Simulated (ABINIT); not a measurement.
# KI (Pm-3m): G0W0 in ABINIT against the exchange cutoff, part 2 of 2

How does the gap of KI (Pm-3m) converge in the exchange cutoff?

ABINIT 10.8.3; LDA and many-body steps on it, plane waves. Known limits of the many-body steps: not at the basis limit; no spin-orbit coupling; coarse k mesh.

So far. Step 2 (Screening, 2×2×2 mesh, 40 bands, screening to 106.1 eV): Local fields lower ε∞ by 17 %. On a Γ-centred mesh this coarse the value itself is usually too large, while a short band sum pulls it down.

### Step 5. 12.8 Ha

Level of this step: G0W0 on LDA, plane waves, norm-conserving pseudopotentials (ABINIT).

The self-energy is evaluated for the states that the input lists, and the levels follow from it, in one-shot runs by the linearised quasiparticle equation.

run.abi

```
acell 3*1.0 Angstrom
rprim 
  4.291196660000 0.000000000000 0.000000000000
  0.000000000000 4.291196660000 0.000000000000
  0.000000000000 0.000000000000 4.291196660000
ntypat 2
znucl 19 53
natom 2
typat 1 2
xred 
  0.000000000000 0.000000000000 0.000000000000
  0.500000000000 0.500000000000 0.500000000000
pp_dirpath "pseudos"
pseudos "K.upf, I.upf"
ecut 32
ngkpt 2 2 2
nshiftk 1
shiftk 0 0 0
kptopt 1
chksymbreak 0
istwfk *1
occopt 1
irdwfk 1
optdriver 4
nband 40
gwcalctyp 0
ecutsigx 12.8
symsigma 1
nkptgw 2
kptgw 
  0.5000000000 0.5000000000 0.0000000000
  0.0000000000 0.0000000000 0.0000000000
bdgw 
  6 10
  6 11
ecuteps 3.9
irdscr 1
ppmodel 1
indata_prefix "in"
outdata_prefix "out"
tmpdata_prefix "tmp"
```

Launch:

```
$ OMP_NUM_THREADS=1 mpirun -n 4 abinit run.abi > log
```

What it wrote:

```text
.Version 10.8.3 of ABINIT. v10.8.2 released Aug 2026.

 Symmetries : space group Pm -3 m (#221); Bravais cP (primitive cubic)
[... echo of the input left out ...]
== DATASET  1 ==================================================================
-   mpi_nproc: 4, omp_nthreads: 1 (-1 if OMP is not activated)

--- !DatasetInfo
iteration_state: {dtset: 1, }
dimensions: {natom: 2, nkpt: 4, mband: 40, nsppol: 1, nspinor: 1, nspden: 1, mpw: 4636, }
cutoff_energies: {ecut:  32.0, pawecutdg:  -1.0, }
[...]
Band     E0 <VxcDFT>   SigX SigC(E0)      Z dSigC/dE  Sig(E)    E-E0       E
[...]
10   5.876  -7.801  -3.158  -2.962   0.833  -0.201  -6.401   1.400   7.276
       11   5.876  -7.801  -3.158  -2.962   0.833  -0.201  -6.401   1.400   7.276

== END DATASET(S) ==============================================================
================================================================================

 -outvars: echo values of variables after computation  --------
           etotal      0.0000000000E+00
            nband          40
             nkpt           4
          spgroup         221
 [... the other variables as echoed above ...]

 Calculation completed.
```

Elapsed: 3.6 s, on 4 MPI ranks of Arm Neoverse V1, shared host; peak memory 0.46 GiB.

This step gave:

| Item | Value |
| --- | --- |
| G0W0 gap on the points computed | 4.790 eV |
| starting gap on the mesh | 2.984 eV |
| k of the valence top | 0.5, 0.5, 0 |
| k of the conduction bottom | 0, 0, 0 |
| least direct G0W0 gap on the computed points | 5.208 eV |

The gap on the mesh goes from 2.98 eV to 4.79 eV, a correction of +1.81 eV.

### Step 6. 22.4 Ha

run.abi: that of step 5 with these lines changed.

```diff
@@ -26,3 +26,3 @@
 gwcalctyp 0
-ecutsigx 12.8
+ecutsigx 22.4
 symsigma 1
```

What it wrote:

```text
.Version 10.8.3 of ABINIT. v10.8.2 released Aug 2026.

 Symmetries : space group Pm -3 m (#221); Bravais cP (primitive cubic)
[... echo of the input left out ...]
== DATASET  1 ==================================================================
-   mpi_nproc: 4, omp_nthreads: 1 (-1 if OMP is not activated)

--- !DatasetInfo
iteration_state: {dtset: 1, }
dimensions: {natom: 2, nkpt: 4, mband: 40, nsppol: 1, nspinor: 1, nspden: 1, mpw: 4636, }
cutoff_energies: {ecut:  32.0, pawecutdg:  -1.0, }
[...]
Band     E0 <VxcDFT>   SigX SigC(E0)      Z dSigC/dE  Sig(E)    E-E0       E
[...]
10   5.876  -7.801  -3.166  -2.962   0.833  -0.201  -6.407   1.394   7.269
       11   5.876  -7.801  -3.166  -2.962   0.833  -0.201  -6.407   1.394   7.269

== END DATASET(S) ==============================================================
================================================================================

 -outvars: echo values of variables after computation  --------
           etotal      0.0000000000E+00
            nband          40
             nkpt           4
          spgroup         221
 [... the other variables as echoed above ...]

 Calculation completed.
```

Run time: 3.6 s. Hardware: 4 MPI ranks; peak memory 0.52 GiB.

Numbers from this step:

| Property | Result |
| --- | --- |
| G0W0 gap on the points computed | 4.788 eV |
| starting gap on the mesh | 2.984 eV |
| k of the valence top | 0.5, 0.5, 0 |
| k of the conduction bottom | 0, 0, 0 |
| least direct G0W0 gap on the computed points | 5.206 eV |

Against the run before, the gap moves by −0.002 eV.

### Step 7. 32 Ha

run.abi: that of step 6 with these lines changed.

```diff
@@ -26,3 +26,3 @@
 gwcalctyp 0
-ecutsigx 22.4
+ecutsigx 32
 symsigma 1
```

What it wrote:

```text
.Version 10.8.3 of ABINIT. v10.8.2 released Aug 2026.

 Symmetries : space group Pm -3 m (#221); Bravais cP (primitive cubic)
[... echo of the input left out ...]
== DATASET  1 ==================================================================
-   mpi_nproc: 4, omp_nthreads: 1 (-1 if OMP is not activated)

--- !DatasetInfo
iteration_state: {dtset: 1, }
dimensions: {natom: 2, nkpt: 4, mband: 40, nsppol: 1, nspinor: 1, nspden: 1, mpw: 4636, }
cutoff_energies: {ecut:  32.0, pawecutdg:  -1.0, }
[...]
Band     E0 <VxcDFT>   SigX SigC(E0)      Z dSigC/dE  Sig(E)    E-E0       E
[...]
10   5.876  -7.801  -3.166  -2.962   0.833  -0.201  -6.408   1.393   7.269
       11   5.876  -7.801  -3.166  -2.962   0.833  -0.201  -6.408   1.393   7.269

== END DATASET(S) ==============================================================
================================================================================

 -outvars: echo values of variables after computation  --------
           etotal      0.0000000000E+00
            nband          40
             nkpt           4
          spgroup         221
 [... the other variables as echoed above ...]

 Calculation completed.
```

Run time: 3.7 s. Hardware: 4 MPI ranks; peak memory 0.55 GiB; 14 s of CPU time.

This step gave:

| Property | Result |
| --- | --- |
| G0W0 gap on the points computed | 4.788 eV |
| starting gap on the mesh | 2.984 eV |
| k of the valence top | 0.5, 0.5, 0 |
| k of the conduction bottom | 0, 0, 0 |
| least direct G0W0 gap on the computed points | 5.206 eV |

Against the run before, the gap moves by +0.000 eV.

### Step 8. The runs together

Times are wall times on 4 MPI ranks of Arm Neoverse V1, shared host, good to a factor of about two. A run's time includes the screening step that it read.

| run | mesh | bands | screening cutoff (eV) | DFT gap (eV) | gap on the mesh (eV) | direct (eV) | ε∞ used | time |
| --- | --- | --- | --- | --- | --- | --- | --- | --- |
| 3.2 Ha | 2×2×2 | 40 | 106.1 | 2.984 | 4.912 | 5.314 | 4.79 | 6.4 s |
| 6.4 Ha | 2×2×2 | 40 | 106.1 | 2.984 | 4.807 | 5.221 | 4.79 | 6.7 s |
| 12.8 Ha | 2×2×2 | 40 | 106.1 | 2.984 | 4.790 | 5.208 | 4.79 | 6.8 s |
| 22.4 Ha | 2×2×2 | 40 | 106.1 | 2.984 | 4.788 | 5.206 | 4.79 | 6.9 s |
| 32 Ha | 2×2×2 | 40 | 106.1 | 2.984 | 4.788 | 5.206 | 4.79 | 7 s |

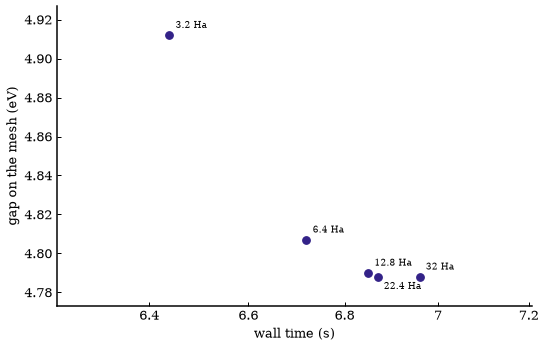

Result against wall time.

### Step 9. Summary of results

| Property | Result |
| --- | --- |
| 3.2 Ha | 4.912 eV |
| 6.4 Ha | 4.807 eV |
| 12.8 Ha | 4.790 eV |
| 22.4 Ha | 4.788 eV |
| 32 Ha | 4.788 eV |
| known limits | not at the basis limit; no spin-orbit coupling; coarse k mesh |

In words: The setting moved: exchange cutoff. From 3.2 Ha to 32 Ha the gap moves by −0.12 eV. It holds to 0.03 eV from 6.4 Ha on. Bands and screening cutoff are coupled, so a series along one setting does not show full convergence. Below the screening cutoff the correlation part is cut too. Bands and cutoff are finite, so the gap is not at the basis limit. The miss can reach some tenths of an eV and take either sign; the mesh is an error of its own. In the G0W0 runs levels were corrected at 2 k points alone, so a gap called «on the mesh» is the least over those, and an edge elsewhere would be missed. The 2×2×2 mesh is coarse for this cell, which bears on the long-range parts of exchange and screening. The many-body steps are scalar-relativistic: spin-orbit coupling is not in them.

[Paths, hosts, dates, memory and timing lines, banners, echoed tables and standing remarks are left out of the program output.]

[Logs are printed without paths, hosts, clocks, repeated set-up lines and the standing remarks that a program may print on its own settings, such as how far it seeks lower states.]

[Runs of the session that timed out or met a known fault of the program may be left out.]

[Hosts, paths, dates, database ids (printed as entryN), source tags and the programs' standing remarks are cut or masked in the printed files.]

[G0W0 gaps are taken among the corrected bands and points alone; a level outside them can change the order at an edge.]

[Where the unnamed code stands beside ABINIT at settings called matched, ABINIT's density can come from a denser mesh and the files from another edition; pairs whose starting gaps differed by over 0.03 eV were left out, so agreement reads better than it is.]
